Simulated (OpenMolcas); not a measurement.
**Multiconfigurational calculation for Cr²⁺**

Cr²⁺, among 6 point charges of −1.76 e at 2.14 Å, tetragonal octahedron (D4h), axial distortion 1.1, whose field is part of the energies. Computed at this level: state-averaged SS-CASPT2, IPEA shift 0.25, imaginary shift 0.1 hartree, closed shells 3s 3p correlated, active space 4 electrons in the shell 3d, basis ANO-RCC-VDZP, DKH2 scalar Hamiltonian, spin-orbit coupling by RASSI with atomic mean-field integrals (OpenMolcas).

Input file:
```
&GATEWAY
Coord
1

Cr 0.0 0.0 0.0
Basis=ANO-RCC-VDZP
Group=XYZ
NoMove
AngMom=0.0 0.0 0.0
AMFI
XField
3 Angstrom 0
2.140000 0.000000 0.000000 -1.760000
0.000000 2.140000 0.000000 -1.760000
0.000000 0.000000 2.354000 -1.760000
&SEWARD
&RASSCF
FileOrb=start.orb
Symmetry=1
Spin=5
nActEl=4 0 0
Inactive=3 6
Ras2=5 0
CIRoot=5 5 1
SDav=5
CIMx=300
Iter=120 100
PrWF=0.3
OrbListing=Nothing
MaxOrb=0
>>> COPY $Project.JobIph JOB001
&RASSCF
FileOrb=start.orb
Symmetry=1
Spin=3
nActEl=4 0 0
Inactive=3 6
Ras2=5 0
CIRoot=45 45 1
SDav=45
CIMx=300
Iter=120 100
PrWF=0.3
OrbListing=Nothing
MaxOrb=0
>>> COPY $Project.JobIph JOB002
&RASSCF
FileOrb=start.orb
Symmetry=1
Spin=1
nActEl=4 0 0
Inactive=3 6
Ras2=5 0
CIRoot=50 50 1
SDav=50
CIMx=300
Iter=120 100
PrWF=0.3
OrbListing=Nothing
MaxOrb=0
>>> COPY $Project.JobIph JOB003
&RASSI
NrOfJobIphs=3 5 45 50
1 2 3 4 5
1 2 3 4 5 6 7 8 9 10 11 12 13 14 15 16 17 18 19 20 21 22 23 24 25 26 27
28 29 30 31 32 33 34 35 36 37 38 39 40 41 42 43 44 45
1 2 3 4 5 6 7 8 9 10 11 12 13 14 15 16 17 18 19 20 21 22 23 24 25 26 27
28 29 30 31 32 33 34 35 36 37 38 39 40 41 42 43 44 45 46 47 48 49 50
IphNames
JOB001
JOB002
JOB003
EJob
SpinOrbit
DIPRint=1.0
SOCoupling=1000.0
Subsets=2
Property=9
'ANGMOM' 1 'ANGMOM' 2 'ANGMOM' 3 'MLTPL  1' 1 'MLTPL  1' 2 'MLTPL  1' 3
'AMFI' 1 'AMFI' 2 'AMFI' 3
SOProperty=3
'ANGMOM' 1 'ANGMOM' 2 'ANGMOM' 3
>>> COPY JOB001 $Project.JobIph
&CASPT2
Multistate=5 1 2 3 4 5
NoMult
Frozen=2 3
IPEA=0.25
Imaginary=0.1
MaxIter=60
WThr=0.0 0.3 0.05
PrWF=0.5
NoMix
>>> COPY JOB002 $Project.JobIph
&CASPT2
Multistate=45 1 2 3 4 5 6 7 8 9 10 11 12 13 14 15 16 17 18 19 20 21 22
23 24 25 26 27 28 29 30 31 32 33 34 35 36 37 38 39 40 41 42 43 44 45
NoMult
Frozen=2 3
IPEA=0.25
Imaginary=0.1
MaxIter=60
WThr=0.0 0.3 0.05
PrWF=0.5
NoMix
>>> COPY JOB003 $Project.JobIph
&CASPT2
Multistate=50 1 2 3 4 5 6 7 8 9 10 11 12 13 14 15 16 17 18 19 20 21 22
23 24 25 26 27 28 29 30 31 32 33 34 35 36 37 38 39 40 41 42 43 44 45 46
47 48 49 50
NoMult
Frozen=2 3
IPEA=0.25
Imaginary=0.1
MaxIter=60
WThr=0.0 0.3 0.05
PrWF=0.5
NoMix
```

The file start.orb holds starting orbitals from an earlier step. A driver script formed the levels outside the program, from RASSI's spin-orbit matrix and the CASPT2 energies (for multi-state variants, the effective Hamiltonian), averaged over the components of each term or state. The log and the time are those of the CASPT2 step.

Command:
```bash
OMP_NUM_THREADS=1 MOLCAS_MEM=1689 MOLCAS_PROJECT=a pymolcas a.inp > a.log  # once for each step of the input, in one work folder
```

Output (extracts):
```
--- CASPT2 ---
Orbital specifications:
      -----------------------

      Symmetry species                           1   2
                                                ag  au
      Frozen orbitals                            2   3
      Inactive orbitals                          1   3
      Active orbitals                            5   0
      Secondary orbitals                         7  13
      Deleted orbitals                           0   0
      Number of basis functions                 15  19
Type of calculation                        SS-CASPT2
      Fock operator                              state-specific
      IPEA shift                                 0.25
      Real shift                                 0.00
      Imaginary shift                            0.10
      The input orbitals will be transformed to quasi-canonical
Reference energy:       -1053.9471893500
      E2 (Non-variational):      -0.3036387034
      Shift correction:          -0.0001390986
      E2 (Variational):          -0.3037778020
      Total energy:           -1054.2509671520
      Residual norm:              0.0000001953
      Reference weight:           0.94625
      Contributions to the CASPT2 correlation energy
      Active & Virtual Only:         -0.0446849318
      One Inactive Excited:          -0.1426577693
      Two Inactive Excited:          -0.1162960023
Reference energy:       -1053.9318339453
      E2 (Non-variational):      -0.3020857985
      Shift correction:          -0.0001280480
      E2 (Variational):          -0.3022138465
      Total energy:           -1054.2340477918
      Residual norm:              0.0000000932
      Reference weight:           0.94716
      Contributions to the CASPT2 correlation energy
      Active & Virtual Only:         -0.0436789994
      One Inactive Excited:          -0.1423254548
      Two Inactive Excited:          -0.1160813443
::    CASPT2 Root  1     Total energy:  -1054.25096715
::    CASPT2 Root  2     Total energy:  -1054.23404779
::    CASPT2 Root  3     Total energy:  -1054.22561231
::    CASPT2 Root  4     Total energy:  -1054.21704307
::    CASPT2 Root  5     Total energy:  -1054.21704307
--- CASPT2 ---
Orbital specifications:
      -----------------------

      Symmetry species                           1   2
                                                ag  au
      Frozen orbitals                            2   3
      Inactive orbitals                          1   3
      Active orbitals                            5   0
      Secondary orbitals                         7  13
      Deleted orbitals                           0   0
      Number of basis functions                 15  19
Type of calculation                        SS-CASPT2
      Fock operator                              state-specific
      IPEA shift                                 0.25
      Real shift                                 0.00
      Imaginary shift                            0.10
      The input orbitals will be transformed to quasi-canonical
Reference energy:       -1053.8651164388
      E2 (Non-variational):      -0.3090909546
      Shift correction:          -0.0001500112
      E2 (Variational):          -0.3092409659
      Total energy:           -1054.1743574047
      Residual norm:              0.0000001585
      Reference weight:           0.94524
      Contributions to the CASPT2 correlation energy
      Active & Virtual Only:         -0.0484574607
      One Inactive Excited:          -0.1443090622
      Two Inactive Excited:          -0.1163244318
Reference energy:       -1053.8651164388
      E2 (Non-variational):      -0.3090909453
      Shift correction:          -0.0001500112
      E2 (Variational):          -0.3092409565
      Total energy:           -1054.1743573953
      Residual norm:              0.0000001585
      Reference weight:           0.94524
      Contributions to the CASPT2 correlation energy
      Active & Virtual Only:         -0.0484574521
      One Inactive Excited:          -0.1443090615
      Two Inactive Excited:          -0.1163244318
::    CASPT2 Root  1     Total energy:  -1054.17435740
::    CASPT2 Root  2     Total energy:  -1054.17435740
::    CASPT2 Root  3     Total energy:  -1054.17092361
::    CASPT2 Root  4     Total energy:  -1054.16588355
::    CASPT2 Root  5     Total energy:  -1054.16066848
::    CASPT2 Root  6     Total energy:  -1054.16705436
::    CASPT2 Root  7     Total energy:  -1054.15487343
::    CASPT2 Root  8     Total energy:  -1054.15487343
::    CASPT2 Root  9     Total energy:  -1054.15558357
::    CASPT2 Root 10     Total energy:  -1054.15558356
::    CASPT2 Root 11     Total energy:  -1054.15602361
::    CASPT2 Root 12     Total energy:  -1054.15585670
::    CASPT2 Root 13     Total energy:  -1054.14304048
::    CASPT2 Root 14     Total energy:  -1054.14636066
::    CASPT2 Root 15     Total energy:  -1054.14242595
::    CASPT2 Root 16     Total energy:  -1054.13818928
::    CASPT2 Root 17     Total energy:  -1054.13818928
::    CASPT2 Root 18     Total energy:  -1054.13270682
::    CASPT2 Root 19     Total energy:  -1054.13270682
::    CASPT2 Root 20     Total energy:  -1054.13946953
::    CASPT2 Root 21     Total energy:  -1054.13573839
::    CASPT2 Root 22     Total energy:  -1054.13573839
::    CASPT2 Root 23     Total energy:  -1054.13402482
::    CASPT2 Root 24     Total energy:  -1054.12425135
::    CASPT2 Root 25     Total energy:  -1054.11748924
::    CASPT2 Root 26     Total energy:  -1054.11793284
::    CASPT2 Root 27     Total energy:  -1054.11793283
::    CASPT2 Root 28     Total energy:  -1054.11556837
::    CASPT2 Root 29     Total energy:  -1054.10841314
::    CASPT2 Root 30     Total energy:  -1054.10841313
--- CASPT2 ---
Orbital specifications:
      -----------------------

      Symmetry species                           1   2
                                                ag  au
      Frozen orbitals                            2   3
      Inactive orbitals                          1   3
      Active orbitals                            5   0
      Secondary orbitals                         7  13
      Deleted orbitals                           0   0
      Number of basis functions                 15  19
Type of calculation                        SS-CASPT2
      Fock operator                              state-specific
      IPEA shift                                 0.25
      Real shift                                 0.00
      Imaginary shift                            0.10
      The input orbitals will be transformed to quasi-canonical
Reference energy:       -1053.8221368331
      E2 (Non-variational):      -0.3144897548
      Shift correction:          -0.0001508104
      E2 (Variational):          -0.3146405653
      Total energy:           -1054.1367773984
      Residual norm:              0.0000008845
      Reference weight:           0.94356
      Contributions to the CASPT2 correlation energy
      Active & Virtual Only:         -0.0496223411
      One Inactive Excited:          -0.1493965514
      Two Inactive Excited:          -0.1154708624
Reference energy:       -1053.8221368331
      E2 (Non-variational):      -0.3144897546
      Shift correction:          -0.0001508105
      E2 (Variational):          -0.3146405651
      Total energy:           -1054.1367773982
      Residual norm:              0.0000008845
      Reference weight:           0.94356
      Contributions to the CASPT2 correlation energy
      Active & Virtual Only:         -0.0496223388
      One Inactive Excited:          -0.1493965534
      Two Inactive Excited:          -0.1154708624
::    CASPT2 Root  1     Total energy:  -1054.13677740
::    CASPT2 Root  2     Total energy:  -1054.13677740
::    CASPT2 Root  3     Total energy:  -1054.13505901
::    CASPT2 Root  4     Total energy:  -1054.13217312
::    CASPT2 Root  5     Total energy:  -1054.13345299
::    CASPT2 Root  6     Total energy:  -1054.12724319
::    CASPT2 Root  7     Total energy:  -1054.12724319
::    CASPT2 Root  8     Total energy:  -1054.13012095
::    CASPT2 Root  9     Total energy:  -1054.11862163
::    CASPT2 Root 10     Total energy:  -1054.12325814
::    CASPT2 Root 11     Total energy:  -1054.11675683
::    CASPT2 Root 12     Total energy:  -1054.11848441
::    CASPT2 Root 13     Total energy:  -1054.11848441
::    CASPT2 Root 14     Total energy:  -1054.09981483
::    CASPT2 Root 15     Total energy:  -1054.10417805
::    CASPT2 Root 16     Total energy:  -1054.09680271
::    CASPT2 Root 17     Total energy:  -1054.09680272
::    CASPT2 Root 18     Total energy:  -1054.10696531
::    CASPT2 Root 19     Total energy:  -1054.10168644
::    CASPT2 Root 20     Total energy:  -1054.07586601
::    CASPT2 Root 21     Total energy:  -1054.09579063
::    CASPT2 Root 22     Total energy:  -1054.07494871
::    CASPT2 Root 23     Total energy:  -1054.07494873
::    CASPT2 Root 24     Total energy:  -1054.08798764
::    CASPT2 Root 25     Total energy:  -1054.07078625
::    CASPT2 Root 26     Total energy:  -1054.07078629
::    CASPT2 Root 27     Total energy:  -1054.07566507
::    CASPT2 Root 28     Total energy:  -1054.05831959
::    CASPT2 Root 29     Total energy:  -1054.06501965
::    CASPT2 Root 30     Total energy:  -1054.06390668
```

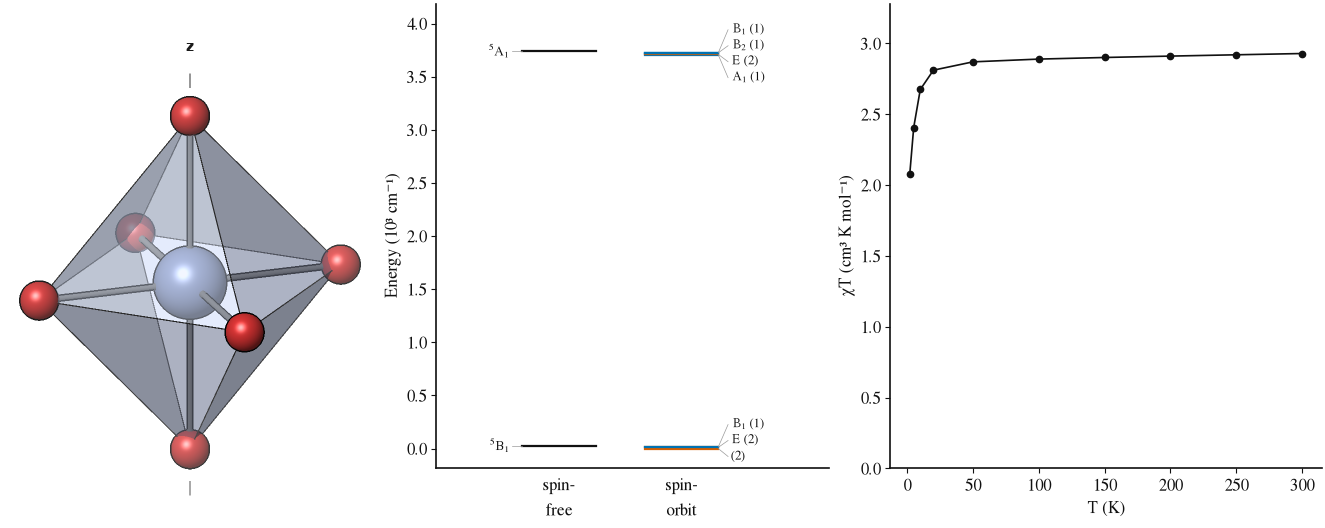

Cr²⁺ (3d⁴) among 6 point charges of −1.76 e at 2.14 Å, arranged as: tetragonal octahedron (D4h), axial distortion 1.1, with its levels and susceptibility. Labels give the representation in O, Td, D4 or D3 as the site allows (double group for half-integer spin) where it could be assigned and, in brackets, the degeneracy; spin-free states, where drawn, share the zero of the spin-orbit levels. Powder susceptibility by Van Vleck's formula. The ground level is doubly degenerate, 100 % from states of spin multiplicity 5. Its principal g values are 0.00, 0.00 and 7.63, easy-axis. The next level lies at 11 cm⁻¹ (E). The lowest spin-free state is ⁵B₁, from the free-ion D term; of the same spin there follows at 3,710 cm⁻¹ (⁵A₁) above it. χT is 2.08 cm³ K mol⁻¹ at 2 K and 2.93 at 300 K, an effective moment of 4.84 μB.

Key numbers:

- outcome: converged
- energy of the lowest spin-free term: −1054.25097 hartree
- energy of the lowest spin-orbit level: −1054.25108 hartree
- CASPT2 correlation energy: −0.3038 hartree
- largest spread among components of a term: 0.0 cm⁻¹
- lowest reference weight: 0.926
- hardware: 1 thread of Intel Xeon (Granite Rapids), 128 GiB of memory available, shared host
- wall time: 4.1 s

Remarks:

Limits: point charges lack covalency, field too small at true ligand charges; small active space favours high spin, ground spin may be wrong.
